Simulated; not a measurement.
# KTaO3 (Pm-3m): Ta_i (6-fold void), q = 0, part 2 of 3

Aim: the structure, spin and electronic states of Ta_i (6-fold void) in KTaO3 (Pm-3m) with charge 0. The model is a cell of 40 host atoms with 1 Ta put in.

Plane-wave PAW DFT, LDA, PBEsol and r2SCAN; relaxation and single points of a defect supercell.

So far: Set-up; Relaxation, LDA.

### Step 2. Relaxation, LDA (continued)

Level of this step: plane-wave PAW DFT, LDA; relaxation of all atoms of a defect supercell.

Relaxation path:

| step | energy less that of the first step (eV) | largest force component (eV/Å) |
| --- | --- | --- |
| 1 | 0.0000 | 13.6309 |
| 2 | -4.0588 | 4.4348 |
| 3 | -5.2743 | 1.8208 |
| 4 | -5.5785 | 0.2214 |
| 5 | -5.5807 | 0.4462 |
| 6 | -5.6106 | 0.1091 |
| 7 | -5.6117 | 0.0458 |
| 8 | -5.6124 | 0.0222 |
| 9 | -5.6126 | 0.0109 |
| 10 | -5.6126 | 0.0098 |

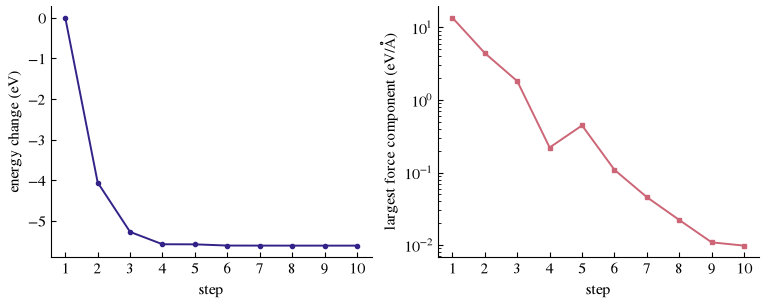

Energy and largest force along the relaxation.

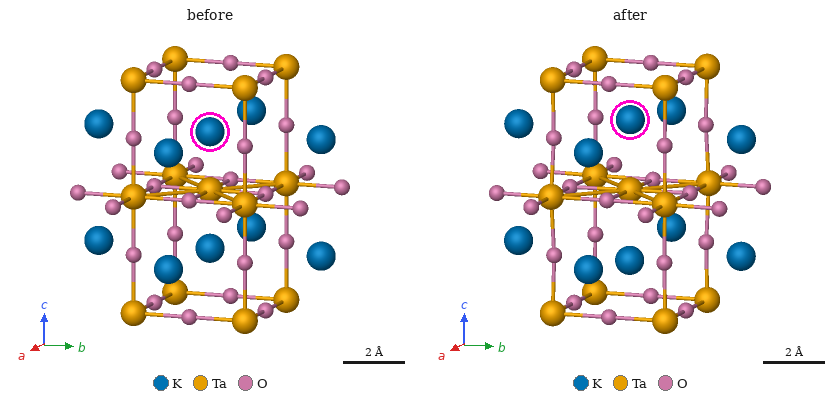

Before and after: the atoms that start within 5 Å of the centre. K1, which moves most, is ringed if it is among them.

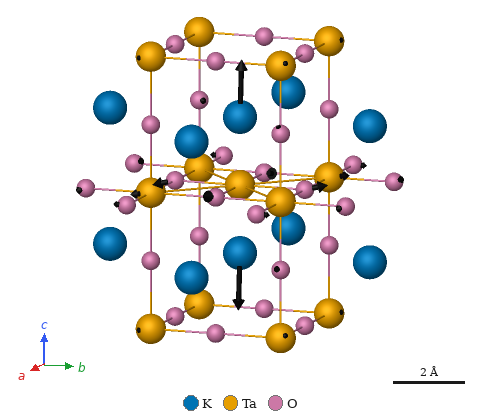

Displacements in the relaxation from the typed sites near the centre, exaggerated, the mean shift taken out; the longest in the cell stands for 0.41 Å.

The atoms that moved most (Å, from the sites as typed, ahead of the random displacement, the mean shift of all atoms taken out):

| atom | dx | dy | dz | length |
| --- | --- | --- | --- | --- |
| K1 | 0.019 | 0.020 | 0.413 | 0.414 |
| K6 | -0.018 | -0.019 | -0.413 | 0.414 |
| O15 | -0.033 | 0.138 | 0.031 | 0.146 |
| O5 | 0.033 | -0.138 | -0.031 | 0.145 |
| O3 | -0.137 | 0.033 | -0.032 | 0.145 |
| O23 | 0.137 | -0.033 | 0.031 | 0.145 |
| Ta22 | 0.064 | -0.064 | -0.001 | 0.091 |
| Ta12 | -0.064 | 0.064 | 0.000 | 0.091 |

The largest force component ends at 0.0098 eV/Å, within the tolerance of 0.01 eV/Å. The energy fell by 5.61 eV, counted from the randomly displaced start.

Neighbours of Ta41 at the end:

| atom | distance (Å) |
| --- | --- |
| O3 | 2.114 |
| O23 | 2.114 |
| O15 | 2.115 |
| O5 | 2.115 |
| K6 | 2.389 |
| K1 | 2.389 |
| Ta32 | 2.792 |
| Ta2 | 2.793 |

### Step 3. Single point

The relaxed structure is kept and the sampling changed to a 2×2×2 shifted mesh. This run also reports how far each state near the gap is spread, and the spin density at the nuclei.

The sampling is now a 2×2×2 shifted mesh.

Contents of q0_M1.point/input.yaml:

```yaml
crystal:
  checkpoint: "../q0_M1.relax.run"
  host: checkpoint
basis:
  ecutwfc: 420
  xc_grid: 2
hamiltonian:
  xc: lda
kpoints:
  mp_grid: { grid: [2, 2, 2], shift: [0.5, 0.5, 0.5] }
magnetization:
  spin_polarized: true
  initial_magnetization: 1
  spin_locking: { lock_magnetization: hard }
scf:
  occupations: { method: fermi_dirac, width: 0.01 }
  max_iter: 100
output:
  forces: true
  eigenvalues: true
  charged_corrections:
    epsilon: 5.45
    static_epsilon: 231.95
    defect_position: [0.25, 0.25, 1.0]
  eigenstates: { localisation: true }
  populations: true
  efg: {}
checkpoint:
  write: "../q0_M1.point.run"
  compress: false
  write_wavefunctions: false
  write_every: 100000
```

The run is started by

```sh
$ dft run input.yaml --threads 4 --pin off --max-ram 6594MiB --backend cpu --events-out ev --progress --plain --runs-dir out
```

Numbers of over 12 decimals in the logs are rounded to 6 here.

Log:

```text
[...]
crystal.checkpoint: the structure is that of <dir>, a `relax` run, at its step 10: its result, under lda at a charge of 0 e; 41 atoms read, 1 with a starting moment; this run starts in the magnetic order that was found there; [...]
Ta: output.efg is read without spin–orbit coupling, which moves field gradients at and beside such atoms by some per cent and up to a factor of two; PAW files take it under magnetization.noncollinear and magnetization.spin_orbit
[...]
Crystal: 41 atoms, lattice volume = 493.780 Å³
Basis set: ecut = 420 eV, 9771 PW (Γ), exchange–correlation on 108×108×108 points (8 copies of the dense FFT grid, shifted against one another)
Bands: 208, of which v1, the nominal top of the filled ones, is band 167 counted from 1 (166 counted from 0)
Symmetry: 1 space group operations
[...]
k-points: 4 of 8 (time reversal used)
[...]
Starting moments: Σ|m| = 1 μB on 1 of 41 sites
[...]
SCF iter   1: F=—  HF=-112488.787546 eV  |F-HF|=—  |Δ(HF+E_count)|=         —  Δρ=3.45e-2 (↑3.35e-2 ↓3.45e-2)  dr2=3.57e1  dr2_m=7.33e-2  M=1.000 μB ∫|m|=1.030 μB  β_m=0.30  ethr=3.10e-3  ⟨swp⟩=6.0  Hψ=7013  notcnv=0  defer=106
[...]
spin=Collinear: Kerker preconditioning applied to the charge; magnetization (m = ρ↑ − ρ↓) channel mixes plain (no charge-response kernel on spin).
SCF iter   2: F=—  HF=-112487.479498 eV  |F-HF|=—  |Δ(HF+E_count)|=         —  Δρ=2.52e-2 (↑2.52e-2 ↓2.47e-2)  dr2=2.00e1  dr2_m=3.76e-1  M=1.000 μB ∫|m|=1.831 μB  β_m=0.30  ethr=3.10e-3  ⟨swp⟩=2.5  Hψ=2012  notcnv=0  defer=211
[...]
SCF iter  16: F=-112484.117445 eV  HF=-112484.117445 eV  |F-HF|=7.71e-10  |Δ(HF+E_count)|=  4.80e-10  Δρ=3.25e-7 (↑3.25e-7 ↓2.83e-7)  dr2=1.20e-9  dr2_m=1.85e-10  M=1.000 μB ∫|m|=1.098 μB  ethr=2.36e-12  ⟨swp⟩=10.8  Hψ=8445  notcnv=0
SCF 1 converged in 16 iterations: F = -112484.117445 eV  dr2 = 1.20e-9
[...]
SCF converged after 16 iterations
[...]
Magnetization: 1.0000 μB (167.0000 up, 166.0000 down)
Absolute magnetization: 1.1050 μB (∫|ρ↑−ρ↓|, with the PAW one-centre terms)
[...]
Per-site moments (μB) at R_I (Å): [(0.017167, 0.985496), (0.010632, 0.806442), (0.023211, 0.828508), [... 38 left out ...]
Free energy (F): -112484.117445 eV
[...]
Internal energy: -112484.117316 eV  (E = F + TS)
E sigma→0 (E₀):  -112484.117380 eV
Entropy (-TS):   -0.000129 eV (-0.003 meV/atom)
Fermi energy:    12.242387 (↑ 12.317785, ↓ 12.242387) eV
[...]
--- Forces (eV/Å), atoms counted from 1 ---
  atom   1  K     -0.03727397    -0.03888682    -0.01424358
  atom   2  Ta    -0.03854451    -0.04482967    -0.07726609
  atom   3  O      0.03041948     0.13209611     0.06863467
  [... 1 atom left out ...]
  atom   5  O      0.13371928     0.03263252     0.06724233
  atom   6  K      0.03563275     0.03711781     0.01458983
  [... 5 atoms left out ...]
  atom  12  Ta    -0.05470319     0.05372845    -0.00183484
  [... 2 atoms left out ...]
  atom  15  O     -0.13189384    -0.02999393    -0.06763361
  [... 7 atoms left out ...]
  atom  23  O     -0.03380377    -0.13382051    -0.06878138
  [... 8 atoms left out ...]
  atom  32  Ta     0.04761279     0.04161687     0.07802134
  [... 8 atoms left out ...]
  atom  41  Ta     0.00297301    -0.00468365     0.00002930
  max |Σ_I F_I| component: 9.21e-7 eV/Å
--- PAW observables at the nuclei: V_zz in 10²¹ V/m², potentials from the cell's mean, atoms counted from 1 ---
  atom   1  K  V_zz =   +13.041590   η = 0.0780   by run symmetry: allowed
            electrostatic potential = -2072.206603 V   contact ρ = 34518.200791 e/Å³   contact ρ_s (e/Å³): all electrons -0.030662, valence -0.018276
  atom   2  Ta V_zz =    +4.180325   η = 0.7930   by run symmetry: allowed
[...]
atom   3  O  V_zz =    +3.011476   η = 0.8985   by run symmetry: allowed
[...]
atom   5  O  V_zz =    +3.033258   η = 0.8996   by run symmetry: allowed
[...]
atom   6  K  V_zz =   +13.040012   η = 0.0781   by run symmetry: allowed
[...]
atom  12  Ta V_zz =   -10.424988   η = 0.1903   by run symmetry: allowed
[...]
atom  15  O  V_zz =    +3.032325   η = 0.8989   by run symmetry: allowed
[...]
atom  23  O  V_zz =    +3.012152   η = 0.8980   by run symmetry: allowed
[...]
atom  32  Ta V_zz =    +4.192118   η = 0.7856   by run symmetry: allowed
[...]
atom  41  Ta V_zz =   +84.097609   η = 0.1843   by run symmetry: allowed
[...]
--- Band table (eV; the first three rows and the last of 8) ---
[...]
[... further k-points left out ...]
--- Löwdin populations: 41 sites ---
  site symbol       q [e]    m [muB]
     0      K      8.0951     0.0031
     1     Ta     11.5763     0.0310
     2      O      6.6500     0.0256
  [... 1 atom left out ...]
     4      O      6.6502     0.0251
     5      K      8.0951     0.0031
  [... 5 atoms left out ...]
    11     Ta     11.5621     0.0062
  [... 2 atoms left out ...]
    14      O      6.6500     0.0252
  [... 7 atoms left out ...]
    22      O      6.6499     0.0256
  [... 8 atoms left out ...]
    31     Ta     11.5767     0.0309
  [... 8 atoms left out ...]
    40     Ta     12.4704     0.6780
  spilling = 0.005469 (of n_electrons = 333.000000)
```

The job ended after 86 s (4 threads of Intel Xeon Platinum 8488C (Sapphire Rapids), shared host; peak memory 2.4 GiB; 5.2 min of CPU time).

Reading the cycles: dr2 is the Hartree energy of the density residual (eV), the measure of convergence; HF is the Harris–Foulkes estimate of the energy, which meets the free energy F at convergence.

Under LDA at a 2×2×2 shifted mesh the largest force component on this structure is 0.13 eV/Å, so it isn't at rest in these settings.

States next to the filling edge at the first k-point, on the run's own zero (eigenstates.tsv). The participation number counts the atoms that a state is spread over, of 41; bands count from 0.

| spin | band | energy (eV) | occupation | participation | largest share on | share |
| --- | --- | --- | --- | --- | --- | --- |
| down | 160 | 9.272 | 1.00 | 21.6 | O9 | 0.07 |
| down | 161 | 9.361 | 1.00 | 21.4 | O9 | 0.08 |
| down | 162 | 9.365 | 1.00 | 21.2 | O19 | 0.07 |
| down | 163 | 9.383 | 1.00 | 22.0 | O34 | 0.07 |
| down | 164 | 11.253 | 1.00 | 9.1 | Ta41 | 0.26 |
| down | 165 | 12.118 | 1.00 | 8.5 | Ta41 | 0.31 |
| down | 166 | 12.372 | 0.00 | 8.3 | Ta41 | 0.32 |
| down | 167 | 12.700 | 0.00 | 11.5 | Ta17 | 0.14 |
| down | 168 | 12.879 | 0.00 | 21.0 | Ta27 | 0.07 |
| down | 169 | 12.935 | 0.00 | 4.2 | Ta41 | 0.45 |
| down | 170 | 12.955 | 0.00 | 18.8 | Ta7 | 0.08 |
| up | 161 | 9.351 | 1.00 | 21.3 | O34 | 0.08 |
| up | 162 | 9.354 | 1.00 | 21.2 | O19 | 0.07 |
| up | 163 | 9.371 | 1.00 | 21.9 | O34 | 0.06 |
| up | 164 | 11.164 | 1.00 | 8.8 | Ta41 | 0.27 |
| up | 165 | 11.990 | 1.00 | 4.7 | Ta41 | 0.44 |
| up | 166 | 11.992 | 1.00 | 6.8 | Ta41 | 0.36 |
| up | 167 | 12.596 | 0.00 | 4.5 | Ta41 | 0.42 |
| up | 168 | 12.750 | 0.00 | 13.0 | Ta41 | 0.13 |
| up | 169 | 12.875 | 0.00 | 19.3 | Ta27 | 0.08 |
| up | 170 | 12.924 | 0.00 | 18.9 | Ta7 | 0.08 |
| up | 171 | 13.217 | 0.00 | 18.5 | Ta41 | 0.13 |

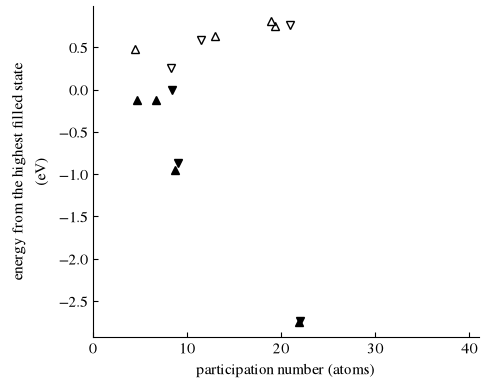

States next to the filling edge at the first k-point: energy against spread. Filled marks are occupied, open marks empty; triangles up and down are the spins.

Under LDA at the first k-point of a 2×2×2 shifted mesh, the highest filled state is spin down, spread over 8 of 41 atoms, and the lowest empty one, 0.25 eV above it, is spin down, spread over 8 of 41 atoms.

Valence electrons by atom (Löwdin), nearest atoms first, with the excess over far atoms of the same element, which can also hold differences between inequivalent host sites (the log counts sites from 0):

| atom | distance from the centre (Å) | electrons | excess |
| --- | --- | --- | --- |
| Ta41 | 0.01 | 12.470 | 1.009 |
| O15 | 2.11 | 6.650 | -0.075 |
| O23 | 2.11 | 6.650 | -0.075 |
| O3 | 2.11 | 6.650 | -0.075 |
| O5 | 2.12 | 6.650 | -0.075 |
| K1 | 2.38 | 8.095 | -0.112 |
| K6 | 2.39 | 8.095 | -0.112 |
| Ta32 | 2.79 | 11.577 | 0.115 |

The largest moments in the atoms' spheres: Ta41 0.29, O23 0.02, O3 0.02, O15 0.02, O5 0.02, K6 0.02 μB.

Contact couplings A = (2/3) μ0 ge μB gN μN ρs / (2S h), for each element's most abundant magnetic isotope:

| atom | isotope | distance from the centre (Å) | contact spin density (e/Å³) | A (MHz) |
| --- | --- | --- | --- | --- |
| Ta41 | 181Ta | 0.01 | -3.08 | -247.1 |
| Ta2 | 181Ta | 2.80 | -0.184 | -14.8 |
| Ta32 | 181Ta | 2.79 | -0.184 | -14.8 |
| Ta7 | 181Ta | 4.84 | -0.0709 | -5.7 |
| Ta37 | 181Ta | 4.85 | -0.0707 | -5.7 |
| Ta12 | 181Ta | 2.88 | -0.0653 | -5.2 |
| Ta22 | 181Ta | 2.89 | -0.0650 | -5.2 |
| Ta17 | 181Ta | 4.85 | -0.0130 | -1.0 |
| Ta27 | 181Ta | 4.86 | -0.0126 | -1.0 |
| K1 | 39K | 2.38 | -0.0307 | -0.9 |

### Step 4. Single point, PBEsol

PBEsol on the same structure is run to see how far the result rests on the functional, though not on the errors that semilocal functionals share; the sampling changes too, to one point at (¼, ¼, ¼), so differences hold both changes. This run also reports how far each state near the gap is spread, and the spin density at the nuclei.

The sampling is now one point at (¼, ¼, ¼).

q0_M1.pbesol/input.yaml, as its differences from q0_M1.point/input.yaml of step 3:

```diff
@@ -7,5 +7,5 @@
 hamiltonian:
-  xc: lda
+  xc: pbesol
 kpoints:
-  mp_grid: { grid: [2, 2, 2], shift: [0.5, 0.5, 0.5] }
+  mp_grid: { grid: [1, 1, 1], shift: [0.25, 0.25, 0.25] }
 magnetization:
@@ -27,4 +27,10 @@
   efg: {}
+  band_densities: [{ bands: [v1, v1] }, { bands: [c1, c1] }]
+  write_density: true
+  write_potential: true
+  volumetric_format: npy
+  elf: true
 checkpoint:
-  write: "../q0_M1.point.run"
+  read: "../q0_M1.relax.run"
+  write: "../q0_M1.pbesol.run"
   compress: false
```

Log:

```text
[...]
Warning: checkpoint.read: hamiltonian.xc differs: saved lda, current pbesol; the SCF iterates under this deck's functional from the saved state
[...]
Crystal: 41 atoms, lattice volume = 493.780 Å³
Basis set: ecut = 420 eV, 9771 PW (Γ), exchange–correlation on 108×108×108 points (8 copies of the dense FFT grid, shifted against one another)
Bands: 208, of which v1, the nominal top of the filled ones, is band 167 counted from 1 (166 counted from 0)
Symmetry: 1 space group operations
[...]
k-points: 1
[...]
Starting moments: Σ|m| = 1 μB on 41 of 41 sites; this step starts from the density that it was given
[...]
iter 1 solved again at ethr=1.91e-5 eV; its pass at ethr=3.10e-3 eV (dr2=6.35e-2 eV) is discarded
[...]
atom  41  Ta V_zz =   +82.954114   η = 0.1550   by run symmetry: allowed
[...]
--- Band table (eV) ---
[...]
--- Löwdin populations: 41 sites ---
  site symbol       q [e]    m [muB]
     0      K      8.0957     0.0029
     1     Ta     11.5480     0.0179
     2      O      6.6574     0.0256
  [... 1 atom left out ...]
     4      O      6.6575     0.0254
     5      K      8.0957     0.0029
  [... 5 atoms left out ...]
    11     Ta     11.5434    -0.0048
  [... 2 atoms left out ...]
    14      O      6.6574     0.0254
  [... 7 atoms left out ...]
    22      O      6.6574     0.0256
  [... 8 atoms left out ...]
    31     Ta     11.5484     0.0179
  [... 8 atoms left out ...]
    40     Ta     12.4696     0.7615
  spilling = 0.005428 (of n_electrons = 333.000000)
--- Band densities, each state counted as filled ---
  window                                       electrons  max residual (eV)  cut levels
  bands: [v1, v1]                    1.000000 + 1.000000             3.2e-4           0
  bands: [c1, c1]                    1.000000 + 1.000000             1.7e-4           0
[key lines of the parts left out:]
SCF converged after 13 iterations
Magnetization: 1.0000 μB (167.0000 up, 166.0000 down)
Free energy (F): -113887.424123 eV
Fermi energy:    12.589397 (↑ 12.580452, ↓ 12.589397) eV
```

Run time: 27 s. Hardware: 4 threads; peak memory 1.4 GiB; 99 s of CPU time.

Under PBEsol at one point at (¼, ¼, ¼) the largest force component on this structure is 0.21 eV/Å, so it isn't at rest in these settings.

Under PBEsol at one point at (¼, ¼, ¼), the highest filled state is spin down, spread over 9 of 41 atoms, and the lowest empty one, 0.34 eV above it, is spin down, spread over 11 of 41 atoms.

The largest moments in the atoms' spheres: Ta41 0.32, O3 0.02, O23 0.02, O5 0.02, O15 0.02, K6 0.02 μB.

Isotropic hyperfine couplings from the contact spin densities (Fermi contact term with core polarisation, no dipolar part), the largest:

| atom | isotope | distance from the centre (Å) | contact spin density (e/Å³) | A (MHz) |
| --- | --- | --- | --- | --- |
| Ta41 | 181Ta | 0.01 | -3.68 | -295.4 |
| Ta2 | 181Ta | 2.80 | -0.152 | -12.2 |
| Ta32 | 181Ta | 2.79 | -0.151 | -12.2 |
| Ta7 | 181Ta | 4.84 | -0.0402 | -3.2 |
| Ta37 | 181Ta | 4.85 | -0.0400 | -3.2 |

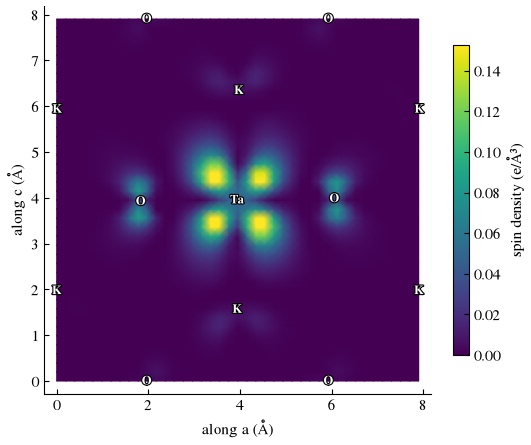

Spin density in the ac plane at fractional y = 0.250, through the centre, with atoms of K and O and Ta within 0.45 Å of it.

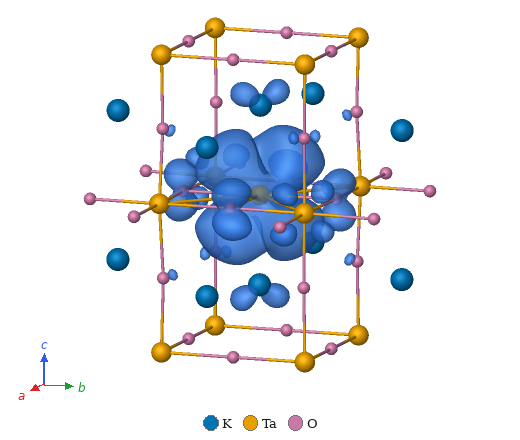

Surface of spin density = 0.0094 e/Å³, which holds about 70 % of the integral of its size. Atoms within 5.5 Å of the centre are drawn.

(Continued in part 3 of 3.)

[Logs are printed without paths, hosts, clocks, repeated set-up lines and the standing remarks that a program may print on its own settings, such as how far it seeks lower states.]

[Hosts, paths, dates, database ids (printed as entryN), source tags and the programs' standing remarks are cut or masked in the printed files.]

[A defect's name tells the site on which it was built; relaxed atoms can leave that site.]

[For some hosts the program warned that the k-mesh of the response run may be too coarse for force constants and the static dielectric constant; such warnings are not shown here.]
